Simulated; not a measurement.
**C$_{2}$H$_{5}$CuN$_{2}$: single-point calculation**

- system: C$_{2}$H$_{5}$CuN$_{2}$
- method: RHF/STO-3G

The geometry comes from this level: r2SCAN-D4/def2-SVP.

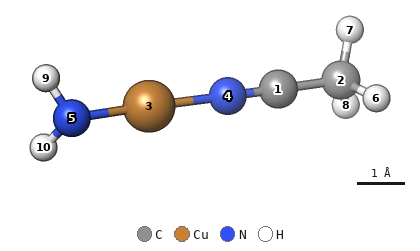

Fig. 1: The input geometry (ball-and-stick view, seen at a tilt; atoms are numbered from 1 in the order of the input). Sticks mark near contacts.

Input
```yaml
crystal:
  periodic: [false, false, false]
  atoms:
    - {symbol: C, position_ang: [-0.000653, 0.048258, 1.241433]}
    - {symbol: C, position_ang: [-0.006795, -0.019935, 2.686319]}
    - {symbol: Cu, position_ang: [0.007984, 0.118556, -1.722715]}
    - {symbol: N, position_ang: [0.003942, 0.093226, 0.074725]}
    - {symbol: N, position_ang: [0.013056, 0.239260, -3.522797]}
    - {symbol: H, position_ang: [-0.020196, 0.990592, 3.124699]}
    - {symbol: H, position_ang: [0.891269, -0.546153, 3.045989]}
    - {symbol: H, position_ang: [-0.895827, -0.566534, 3.038042]}
    - {symbol: H, position_ang: [0.815079, -0.198103, -3.981877]}
    - {symbol: H, position_ang: [-0.807850, -0.159187, -3.983819]}
basis:
  gaussian: {orbitals: STO-3G}
hamiltonian: {xc: hf}
scf: {omitted_lower_state_checks: [starts]}
output: {orbitals: {seedname: orbitals}}
```

Machine: 2 threads of Arm Neoverse V1, 23 GiB of memory available, shared host.

Command:
```bash
dft run in.yaml --threads 2 --pin off --events-out ev --progress --plain --max-ram 4352MiB
```

The program's output
```
Functional definition: HF
  name "HF"
  cite "Fock, Z. Phys. 61, 126 (1930) doi:10.1007/BF01340294"
  parent pbe
  exchange = exact_x
  correlation = 0
these checks for a lower state are left out or cut short: starts
499 factors; integrals over basis functions are off by at most 1.4e-3 eV
mean field evaluation 1: about -48495.9962 eV, gradient 2.7e2 eV
mean field evaluation 2: about -48498.9443 eV, gradient 2.7e2 eV
mean field evaluation 4: about -48674.8499 eV, gradient 1.7e2 eV
mean field evaluation 8: about -49110.8343 eV, gradient 5.6e1 eV
mean field evaluation 16: about -49125.9305 eV, gradient 1.0e0 eV
mean field evaluation 32: about -49125.9735 eV, gradient 1.6e-2 eV
a density is far from that of the atoms, so the factors are made again for it
524 factors; integrals over basis functions are off by at most 4.5e-5 eV
mean field -49125.97461555 eV, -1805.3462683400 hartree, gradient 7.9e-6 eV, S^2 0.000000; 0 other end points of the search recorded, 0 dependent functions left out
reference -49125.97461555 eV, -1805.3462683400 hartree; 30, 30 occupied and 13, 13 virtual orbitals, 524 factors
Total energy: -49125.97461555 eV, -1805.3462683400 hartree
Checks for a lower state left out: starts
```

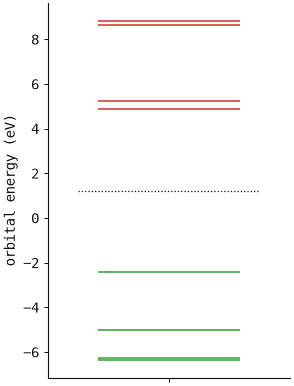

Fig. 2: Orbital energies near the frontier; the dotted line parts filled from empty levels, and levels within 0.02 eV of each other stand side by side. Highest filled −2.42 eV, lowest empty 4.87 eV, 7.29 eV apart.

Key numbers

| quantity | value |
| --- | --- |
| outcome | converged |
| total energy | −49125.9746 eV |
| SCF solution under orbital rotations | stable |
| HOMO | −2.42 eV |
| LUMO | 4.87 eV |
| wall time | 0.85 s (CPU time 1.4 s) |
| peak memory | 0.13 GiB |
